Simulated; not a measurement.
# Run report: C$_{3}$H$_{11}$AlO, geometry relaxation

System: C$_{3}$H$_{11}$AlO.
Method: RKS PBE0-D4/def2-SVP.

The input holds or restrains some coordinates. Figures and captions count atoms from 1; the log counts them from 0 in places.

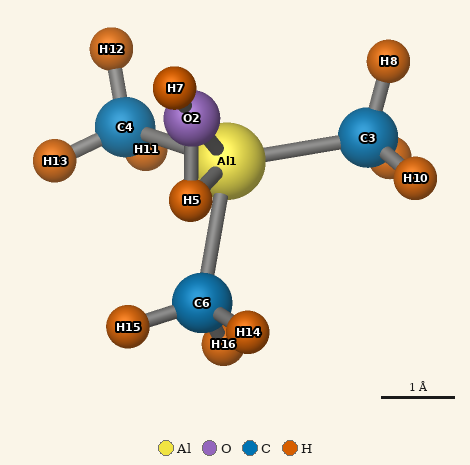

The input geometry (ball-and-stick view, seen at a tilt; atoms are numbered from 1 in the order of the input). Sticks mark near contacts. Bond lengths as drawn: Al–C 2.00 to 2.15 Å, Al–H 1.71 Å, Al–O 1.82 Å, C–H 1.09 to 1.10 Å and H–O 0.96 to 1.13 Å.

**The input**
```yaml
crystal:
  periodic: [false, false, false]
  atoms:
    - {symbol: Al, position_ang: [0.020800, -0.043300, -0.284800]}
    - {symbol: O, position_ang: [1.779900, 0.408000, -0.209400]}
    - {symbol: C, position_ang: [-0.169900, -1.989400, -0.690600]}
    - {symbol: C, position_ang: [-1.010200, 1.378300, -1.236000]}
    - {symbol: H, position_ang: [1.255500, 0.440800, 0.795000]}
    - {symbol: C, position_ang: [0.041600, 0.311100, 1.833500]}
    - {symbol: H, position_ang: [2.707400, 0.629000, -0.286300]}
    - {symbol: H, position_ang: [0.331300, -2.286700, -1.617800]}
    - {symbol: H, position_ang: [-1.218100, -2.271900, -0.818100]}
    - {symbol: H, position_ang: [0.228200, -2.646000, 0.090600]}
    - {symbol: H, position_ang: [-2.066000, 1.112700, -1.333100]}
    - {symbol: H, position_ang: [-0.655000, 1.554300, -2.256900]}
    - {symbol: H, position_ang: [-0.987300, 2.353100, -0.737100]}
    - {symbol: H, position_ang: [0.616400, -0.325000, 2.515500]}
    - {symbol: H, position_ang: [0.126200, 1.336800, 2.208600]}
    - {symbol: H, position_ang: [-1.001100, 0.038000, 2.026900]}
basis:
  gaussian: {orbitals: def2-SVP}
hamiltonian: {xc: pbe0, dispersion: d4}
relax: {f_tol: 0.04, max_steps: 150, escape_saddle: false, constraints: [{distance: [0, 5]}, {distance: [1, 4]}, {distance: [0, 1]}, {distance: [4, 5]}]}
```

Run as:
```bash
dft run in.yaml --threads 8 --pin off --events-out ev --progress --plain --max-ram 19148MiB
```

**Output**
```
Functional definition: PBE0
  name "PBE0"
  cite "Adamo & Barone, J. Chem. Phys. 110, 6158 (1999) doi:10.1063/1.478522"
  cite "Perdew, Burke & Ernzerhof, Phys. Rev. Lett. 77, 3865 (1996) doi:10.1103/PhysRevLett.77.3865"
  parent pbe
  parameter a = 0.25
  parameter kappa = 0.804
  parameter beta = 0.06672455060314922
  exchange = (1 - a)*pbe_x(kappa = kappa, mu = beta*pi^2/3) + a*exact_x
  correlation = pbe_c(beta = beta)
1401 factors; integrals over basis functions are off by at most 3.7e-4 eV
mean field evaluation 1: about -11905.2350 eV, gradient 7.9e1 eV
mean field evaluation 2: about -11901.9342 eV, gradient 8.5e1 eV
mean field evaluation 4: about -11919.2712 eV, gradient 3.6e0 eV
mean field evaluation 8: about -11919.3165 eV, gradient 5.4e-2 eV
mean field -11919.31653488 eV, -438.0268034537 hartree, gradient 2.5e-5 eV, S^2 0.000000; 0 other end points of the search recorded, 0 dependent functions left out
the calculation of the forces begins
reference -11919.31656628 eV, -438.0268046078 hartree; 25, 25 occupied and 104, 104 virtual orbitals, 1401 factors
relax step   1: F+E_penalty+E_count = -11919.55960406 eV  Δ(F+E_penalty+E_count) = +0.000e0 eV  max|allowed force component| = 1.242e0 eV/Å  Δτ_max = 0.0000 Å  (24 SCF iters, accepted)
  distance Al 0 - C 5 held at 2.147842 Å   reaction = -3.6241e-1 eV/Å
  distance O 1 - H 4 held at 1.133530 Å   reaction = +9.1841e-1 eV/Å
  distance Al 0 - O 1 held at 1.817633 Å   reaction = -1.3307e0 eV/Å
  distance H 4 - C 5 held at 1.602766 Å   reaction = +7.1602e-1 eV/Å
these checks for a lower state are left out or cut short: starts, cluster_reference, orbital_swaps, neighbouring_geometries, increment
1401 factors; integrals over basis functions are off by at most 3.9e-4 eV
mean field evaluation 16: about -11919.3678 eV, gradient 5.4e0 eV
mean field -11919.47653243 eV, -438.0326832553 hartree, gradient 6.9e-5 eV, S^2 0.000000; 0 other end points of the search recorded, 0 dependent functions left out
the calculation of the forces begins
reference -11919.47656344 eV, -438.0326843952 hartree; 25, 25 occupied and 104, 104 virtual orbitals, 1401 factors
relax step   2: F+E_penalty+E_count = -11919.72217724 eV  Δ(F+E_penalty+E_count) = -1.626e-1 eV  max|allowed force component| = 3.638e-1 eV/Å  Δτ_max = 0.1543 Å  (25 SCF iters, accepted)
  distance Al 0 - C 5 held at 2.147842 Å   reaction = +3.2392e-2 eV/Å
  distance O 1 - H 4 held at 1.133530 Å   reaction = +7.3356e-1 eV/Å
  distance Al 0 - O 1 held at 1.817633 Å   reaction = -1.2580e0 eV/Å
  distance H 4 - C 5 held at 1.602766 Å   reaction = +2.8821e-1 eV/Å
these checks for a lower state are left out or cut short: starts, cluster_reference, orbital_swaps, neighbouring_geometries, increment
1401 factors; integrals over basis functions are off by at most 4.0e-4 eV
mean field -11919.50060460 eV, -438.0335678912 hartree, gradient 6.5e-5 eV, S^2 0.000000; 0 other end points of the search recorded, 0 dependent functions left out
the calculation of the forces begins
reference -11919.50063540 eV, -438.0335690233 hartree; 25, 25 occupied and 104, 104 virtual orbitals, 1401 factors
relax step   3: F+E_penalty+E_count = -11919.74729710 eV  Δ(F+E_penalty+E_count) = -2.512e-2 eV  max|allowed force component| = 2.394e-1 eV/Å  Δτ_max = 0.0588 Å  (24 SCF iters, accepted)
  distance Al 0 - C 5 held at 2.147842 Å   reaction = +1.9280e-1 eV/Å
  distance O 1 - H 4 held at 1.133530 Å   reaction = +7.5989e-1 eV/Å
  distance Al 0 - O 1 held at 1.817633 Å   reaction = -1.2234e0 eV/Å
  distance H 4 - C 5 held at 1.602766 Å   reaction = +2.1914e-1 eV/Å
these checks for a lower state are left out or cut short: starts, cluster_reference, orbital_swaps, neighbouring_geometries, increment
1401 factors; integrals over basis functions are off by at most 4.0e-4 eV
mean field -11919.50046695 eV, -438.0335628327 hartree, gradient 6.3e-5 eV, S^2 0.000000; 0 other end points of the search recorded, 0 dependent functions left out
the calculation of the forces begins
reference -11919.50049776 eV, -438.0335639650 hartree; 25, 25 occupied and 104, 104 virtual orbitals, 1401 factors
relax step   4: F+E_penalty+E_count = -11919.74546933 eV  Δ(F+E_penalty+E_count) = +1.828e-3 eV  max|allowed force component| = 8.460e-1 eV/Å  Δτ_max = 0.0650 Å  (24 SCF iters, rejected (line search))
  distance Al 0 - C 5 held at 2.147842 Å   reaction = +8.3481e-2 eV/Å
  distance O 1 - H 4 held at 1.133530 Å   reaction = +1.0976e0 eV/Å
  distance Al 0 - O 1 held at 1.817633 Å   reaction = -9.2933e-1 eV/Å
  distance H 4 - C 5 held at 1.602766 Å   reaction = +3.5848e-1 eV/Å
these checks for a lower state are left out or cut short: starts, cluster_reference, orbital_swaps, neighbouring_geometries, increment
1401 factors; integrals over basis functions are off by at most 4.0e-4 eV
mean field evaluation 32: about -11919.4974 eV, gradient 1.5e-2 eV
mean field -11919.51514296 eV, -438.0341021662 hartree, gradient 6.4e-5 eV, S^2 0.000000; 0 other end points of the search recorded, 0 dependent functions left out
the calculation of the forces begins
reference -11919.51517373 eV, -438.0341032970 hartree; 25, 25 occupied and 104, 104 virtual orbitals, 1401 factors
relax step   5: F+E_penalty+E_count = -11919.76151679 eV  Δ(F+E_penalty+E_count) = -1.422e-2 eV  max|allowed force component| = 1.725e-1 eV/Å  Δτ_max = 0.0324 Å  (23 SCF iters, accepted)
  distance Al 0 - C 5 held at 2.147842 Å   reaction = +1.7996e-1 eV/Å
  distance O 1 - H 4 held at 1.133530 Å   reaction = +7.9765e-1 eV/Å
  distance Al 0 - O 1 held at 1.817633 Å   reaction = -1.1471e0 eV/Å
  distance H 4 - C 5 held at 1.602766 Å   reaction = +2.4535e-1 eV/Å
these checks for a lower state are left out or cut short: starts, cluster_reference, orbital_swaps, neighbouring_geometries, increment
1401 factors; integrals over basis functions are off by at most 4.0e-4 eV
mean field -11919.52379474 eV, -438.0344201132 hartree, gradient 6.9e-5 eV, S^2 0.000000; 0 other end points of the search recorded, 0 dependent functions left out
the calculation of the forces begins
reference -11919.52382546 eV, -438.0344212423 hartree; 25, 25 occupied and 104, 104 virtual orbitals, 1401 factors
relax step   6: F+E_penalty+E_count = -11919.77032461 eV  Δ(F+E_penalty+E_count) = -8.808e-3 eV  max|allowed force component| = 1.165e-2 eV/Å  Δτ_max = 0.0567 Å  (23 SCF iters, accepted)
```

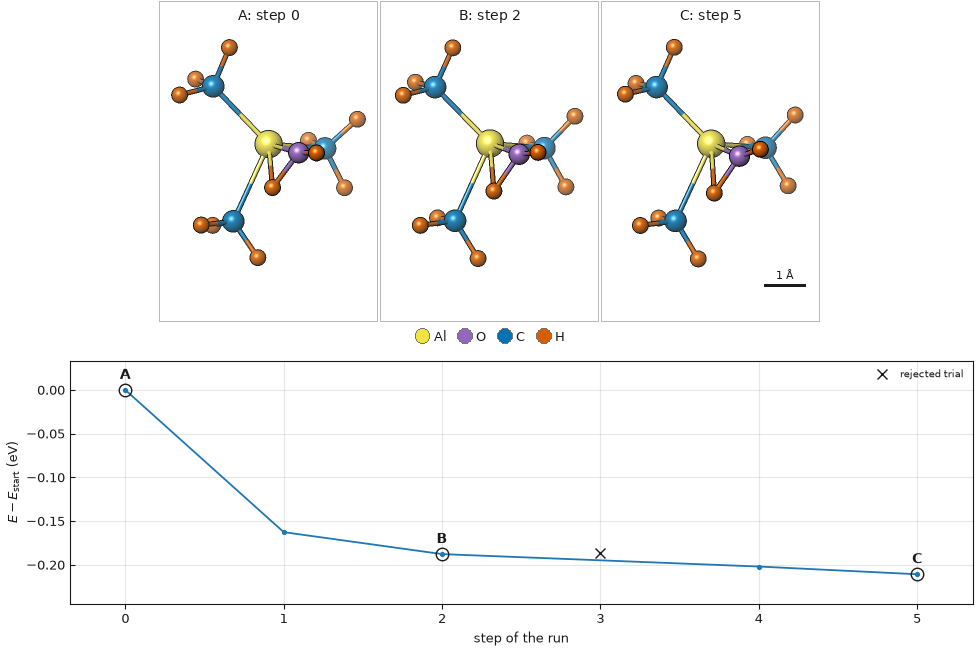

Frames of the restrained relaxation (ball-and-stick view, seen at a tilt) above the curves, on which the letters mark them (the first geometry is step 0 here and step 1 in the log).

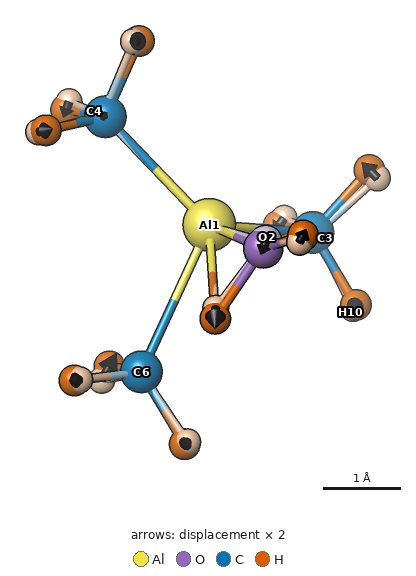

Start (faint) and end (solid) with the displacements as black arrows, magnified 2 times (ball-and-stick view, seen at a tilt). The two geometries are laid on each other by the best rigid fit. After 5 geometry steps the energy has fallen by 0.211 eV. The largest force component goes from 1.2 to 0.012 eV/Å. The line search rejected the trial step at point 3 (counted from 0) and went back. The largest move after the best rigid fit is that of H16, 0.21 Å. By element the largest moves are H 0.21 Å, O 0.10 Å, C 0.05 Å, Al 0.03 Å. Among the contacts that change: Al1–H5 1.710 → 1.888 Å, Al1–C3 1.997 → 1.962 Å, C6–H16 1.095 → 1.109 Å, C3–H9 1.093 → 1.104 Å. Among the angles that change: Al1–O2–H7 172.9° → 157.4°, Al1–C6–H16 97.1° → 86.8°, Al1–O2–H5 66.2° → 75.6°. (Atoms are counted from 1 in the order of the input.)

```
  distance Al 0 - C 5 held at 2.147842 Å   reaction = +1.8911e-1 eV/Å
  distance O 1 - H 4 held at 1.133530 Å   reaction = +6.6922e-1 eV/Å
  distance Al 0 - O 1 held at 1.817633 Å   reaction = -1.0529e0 eV/Å
  distance H 4 - C 5 held at 1.602766 Å   reaction = +2.1317e-1 eV/Å
1401 factors; integrals over basis functions are off by at most 4.0e-4 eV
mean field -11919.52379474 eV, -438.0344201132 hartree, gradient 6.9e-5 eV, S^2 0.000000; 1 other end points of the search recorded, 0 dependent functions left out
the calculation of the forces begins
reference -11919.52382546 eV, -438.0344212423 hartree; 25, 25 occupied and 104, 104 virtual orbitals, 1401 factors
Total energy: -11919.77035533 eV, -438.0434810479 hartree
Atom 0 at     0.044021    -0.035762    -0.295962 Å, force    -1.005471    -0.237281     0.092607 eV/Å
Atom 1 at     1.793067     0.424848    -0.115783 Å, force     0.772263     0.313190     0.723270 eV/Å
Atom 2 at    -0.179588    -1.943836    -0.694136 Å, force     0.001650    -0.009751     0.004829 eV/Å
Atom 3 at    -0.997737     1.339035    -1.229722 Å, force    -0.007261     0.011652     0.000990 eV/Å
Atom 4 at     1.374638     0.491810     0.935561 Å, force     0.069105    -0.068854    -0.506887 eV/Å
Atom 5 at     0.051586     0.315737     1.822910 Å, force     0.181018    -0.002604    -0.295197 eV/Å
Atom 6 at     2.695642     0.597198    -0.388387 Å, force     0.008956    -0.002242    -0.006363 eV/Å
Atom 7 at     0.221436    -2.205498    -1.689318 Å, force    -0.005612     0.006711    -0.000977 eV/Å
Atom 8 at    -1.242989    -2.238716    -0.700218 Å, force     0.000465    -0.004111     0.001963 eV/Å
Atom 9 at     0.333340    -2.588501     0.039418 Å, force     0.001079     0.000407    -0.005343 eV/Å
Atom 10 at    -2.077319     1.110285    -1.219070 Å, force    -0.000214     0.004427     0.000274 eV/Å
Atom 11 at    -0.708238     1.422624    -2.292201 Å, force    -0.000680    -0.008077     0.002528 eV/Å
Atom 12 at    -0.871900     2.338776    -0.781150 Å, force     0.001557    -0.000668    -0.004729 eV/Å
Atom 13 at     0.543482    -0.348731     2.553306 Å, force    -0.005449     0.001582     0.000333 eV/Å
Atom 14 at     0.026287     1.338128     2.234588 Å, force    -0.010026    -0.002354     0.003204 eV/Å
Atom 15 at    -1.006028    -0.017599     1.820165 Å, force    -0.001378    -0.002027    -0.010504 eV/Å
Dipole moment:     0.569474     0.148006     0.076401 e Å
```

**Trajectory as extended XYZ (Å, eV, eV/Å), 6 frames, from step=1 to step=6**
```
16
Properties=species:S:1:pos:R:3:forces:R:3 step=1 energy=-11919.55960
Al    0.0208   -0.0433   -0.2848   -1.8823  -0.6206  -0.9198
O     1.7799    0.4080   -0.2094    0.2374   0.1879   0.8017
C    -0.1699   -1.9894   -0.6906    0.0080   0.5655   0.1598
C    -1.0102    1.3783   -1.2360    0.2589  -0.4256   0.3165
H     1.2555    0.4408    0.7950    1.1249   0.3574   0.5381
C     0.0416    0.3111    1.8335    0.6100   0.0909  -0.6541
H     2.7074    0.6290   -0.2863   -0.0480  -0.0091   0.0073
H     0.3313   -2.2867   -1.6178    0.1716   0.0506  -0.2929
H    -1.2181   -2.2719   -0.8181   -0.3903  -0.0527  -0.0364
H     0.2282   -2.6460    0.0906    0.1455  -0.0471   0.2697
H    -2.0660    1.1127   -1.3331   -0.3714  -0.1414  -0.0095
H    -0.6550    1.5543   -2.2569    0.1881  -0.0583  -0.2807
H    -0.9873    2.3531   -0.7371    0.0963   0.1898   0.2294
H     0.6164   -0.3250    2.5155    0.1846  -0.2180   0.1073
H     0.1262    1.3368    2.2086    0.0393   0.2991   0.0177
H    -1.0011    0.0380    2.0269   -0.3727  -0.1683  -0.2540
16
Properties=species:S:1:pos:R:3:forces:R:3 step=2 energy=-11919.72218
Al    0.0284   -0.0423   -0.2938   -1.3682  -0.3678  -0.2585
O     1.7850    0.4126   -0.1884    0.7365   0.3228   0.9124
C    -0.1913   -1.9624   -0.6891    0.0215   0.1609   0.0969
C    -1.0168    1.3465   -1.2265    0.0890  -0.1009   0.1310
H     1.3291    0.4670    0.8480    0.3463   0.0727  -0.1316
C     0.0658    0.3188    1.8231    0.0825  -0.0512  -0.4225
H     2.7117    0.6283   -0.2932   -0.0395  -0.0392  -0.1798
H     0.2943   -2.2350   -1.6407    0.0189  -0.0041  -0.0499
H    -1.2501   -2.2541   -0.7817   -0.0405   0.0080  -0.0020
H     0.2529   -2.5997    0.0933    0.0228  -0.0125   0.0059
H    -2.0872    1.0931   -1.2941   -0.0360  -0.0262   0.0043
H    -0.6619    1.4884   -2.2607    0.0170  -0.0029  -0.0520
H    -0.9466    2.3254   -0.7245    0.0143   0.0242   0.0035
H     0.5930   -0.3441    2.5300   -0.0446  -0.0282  -0.0102
H     0.0977    1.3462    2.2234   -0.0444  -0.0117  -0.0250
H    -1.0043    0.0109    1.8751    0.2245   0.0562  -0.0226
16
Properties=species:S:1:pos:R:3:forces:R:3 step=3 energy=-11919.74730
Al    0.0284   -0.0413   -0.3020   -1.0471  -0.2539   0.0941
O     1.7832    0.4133   -0.1681    1.0050   0.4144   0.9658
C    -0.1895   -1.9521   -0.6857    0.0077  -0.0245  -0.0072
C    -1.0120    1.3417   -1.2241    0.0029   0.0198  -0.0116
H     1.3624    0.4836    0.8821    0.0311  -0.0837  -0.4719
C     0.0700    0.3173    1.8153    0.0288  -0.0303  -0.3112
H     2.7086    0.6207   -0.3039   -0.0591  -0.0523  -0.2394
H     0.2561   -2.2140   -1.6631   -0.0337  -0.0068   0.0338
H    -1.2526   -2.2476   -0.7336    0.0407  -0.0030   0.0003
H     0.2968   -2.5909    0.0730   -0.0249   0.0316  -0.0453
H    -2.0893    1.1009   -1.2533    0.0310   0.0172  -0.0026
H    -0.6843    1.4513   -2.2742   -0.0311   0.0014   0.0308
H    -0.9080    2.3322   -0.7472   -0.0070  -0.0431  -0.0288
H     0.5623   -0.3552    2.5392   -0.0223   0.0153  -0.0307
H     0.0635    1.3410    2.2273   -0.0134  -0.0355  -0.0113
H    -0.9958   -0.0011    1.8181    0.0912   0.0334   0.0353
16
Properties=species:S:1:pos:R:3:forces:R:3 step=4 energy=-11919.74547 accepted=F
Al    0.0546   -0.0341   -0.2973   -1.3298  -0.3344  -0.0032
O     1.8034    0.4268   -0.1156    0.0577   0.2025   1.1130
C    -0.1933   -1.9641   -0.7013    0.1386   0.3608   0.0901
C    -1.0190    1.3461   -1.2416    0.2870  -0.2166   0.1860
H     1.3916    0.4994    0.9380   -0.0202  -0.1345  -0.7050
C     0.0667    0.3179    1.8214    0.0933  -0.0135  -0.2859
H     2.7037    0.6156   -0.3220    0.8460   0.1535  -0.3447
H     0.2254   -2.2140   -1.6923   -0.0309  -0.0403   0.0106
H    -1.2596   -2.2468   -0.7204    0.0180   0.0074  -0.0090
H     0.3095   -2.6078    0.0410   -0.0154  -0.0045  -0.0396
H    -2.0951    1.1027   -1.2384    0.0172  -0.0022  -0.0064
H    -0.7095    1.4281   -2.2986   -0.0431   0.0232  -0.0018
H    -0.9007    2.3433   -0.7844   -0.0157  -0.0087  -0.0352
H     0.5605   -0.3501    2.5465    0.0026  -0.0144   0.0180
H     0.0563    1.3403    2.2325   -0.0149   0.0201   0.0202
H    -0.9947   -0.0034    1.8325    0.0098   0.0017  -0.0070
16
Properties=species:S:1:pos:R:3:forces:R:3 step=5 energy=-11919.76152
Al    0.0384   -0.0390   -0.3002   -1.0925  -0.2459   0.0787
O     1.7901    0.4201   -0.1434    0.8161   0.3486   0.9208
C    -0.1879   -1.9515   -0.6906    0.0251   0.0449   0.0089
C    -1.0092    1.3405   -1.2281    0.0433  -0.0276   0.0190
H     1.3727    0.4876    0.9083    0.0383  -0.0732  -0.5419
C     0.0638    0.3180    1.8176    0.1116  -0.0313  -0.3083
H     2.7063    0.6150   -0.3356    0.0654  -0.0133  -0.1725
H     0.2438   -2.2154   -1.6726   -0.0137  -0.0073   0.0092
H    -1.2514   -2.2444   -0.7264    0.0125   0.0031   0.0035
H     0.3039   -2.5913    0.0619   -0.0046   0.0010  -0.0200
H    -2.0862    1.1003   -1.2452    0.0105   0.0031   0.0025
H    -0.6940    1.4439   -2.2817   -0.0149   0.0030   0.0060
H    -0.9014    2.3330   -0.7585   -0.0015  -0.0085  -0.0153
H     0.5556   -0.3551    2.5401   -0.0081   0.0075   0.0036
H     0.0538    1.3399    2.2316   -0.0022  -0.0077   0.0003
H    -0.9986   -0.0019    1.8229    0.0147   0.0036   0.0054
16
Properties=species:S:1:pos:R:3:forces:R:3 step=6 energy=-11919.77032
Al    0.0440   -0.0358   -0.2960   -1.0055  -0.2373   0.0926
O     1.7931    0.4248   -0.1158    0.7723   0.3132   0.7233
C    -0.1796   -1.9438   -0.6941    0.0016  -0.0098   0.0048
C    -0.9977    1.3390   -1.2297   -0.0073   0.0117   0.0010
H     1.3746    0.4918    0.9356    0.0691  -0.0689  -0.5069
C     0.0516    0.3157    1.8229    0.1810  -0.0026  -0.2952
H     2.6956    0.5972   -0.3884    0.0090  -0.0022  -0.0064
H     0.2214   -2.2055   -1.6893   -0.0056   0.0067  -0.0010
H    -1.2430   -2.2387   -0.7002    0.0005  -0.0041   0.0020
H     0.3333   -2.5885    0.0394    0.0011   0.0004  -0.0053
H    -2.0773    1.1103   -1.2191   -0.0002   0.0044   0.0003
H    -0.7082    1.4226   -2.2922   -0.0007  -0.0081   0.0025
H    -0.8719    2.3388   -0.7812    0.0016  -0.0007  -0.0047
H     0.5435   -0.3487    2.5533   -0.0054   0.0016   0.0003
H     0.0263    1.3381    2.2346   -0.0100  -0.0024   0.0032
H    -1.0060   -0.0176    1.8202   -0.0014  -0.0020  -0.0105
```

**Results in brief**

| quantity | value |
| --- | --- |
| outcome | converged under the restraints of the input |
| total energy | −11919.7704 eV |
| mean-field energy | −11919.5238 eV |
| dispersion energy | −0.2465 eV |
| SCF solution under orbital rotations | stable |
| largest force (length of the vector) at the end, held atoms and coordinates included | 1.103 eV/Å |
| dipole moment | 2.85 D |
| hardware | 8 threads of Arm Neoverse N1, 23 GiB of memory available, shared host |
| wall time | 14 s (CPU time 89 s) |
| peak memory | 0.33 GiB |
